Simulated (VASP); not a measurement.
# Which axis? Three views of MnCuAs

MnCuAs in the tetragonal space group P4/nmm; a = 3.477 Å and c = 6.275 Å. Cell and atoms were relaxed with LDA in VASP.

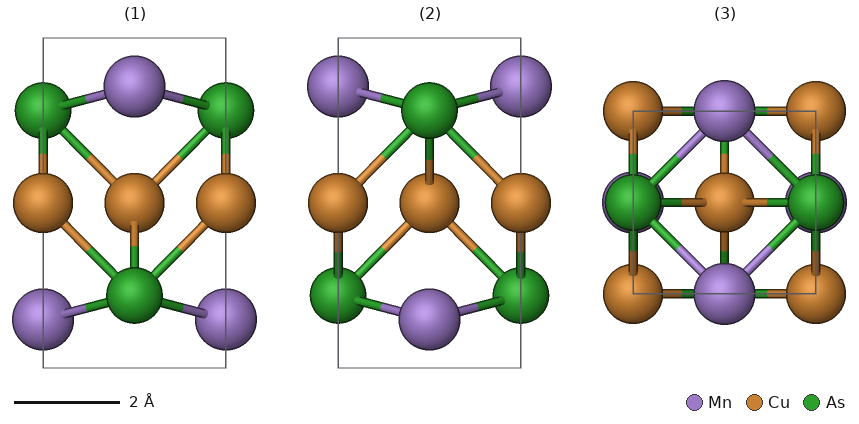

## Read from the plot

1. Which panel looks down c?

## Answers

1. Panel (3). Down c the outline of a tetragonal cell is a square, 3.48 Å on a side. The other two show rectangles of 3.48 by 6.27 Å.

Atoms that lie behind one another merge in such a view: the 13 balls drawn show at 9 places down a, 9 places down b and 9 places down c.

Run time: 1.7 min on 8 MPI ranks of Intel Xeon 6975P-C (Granite Rapids), shared host (VASP, cell relaxation, LDA, spin-polarised, MnCuAs, 6 atoms, k-mesh 8×8×6, cutoff 450 eV).
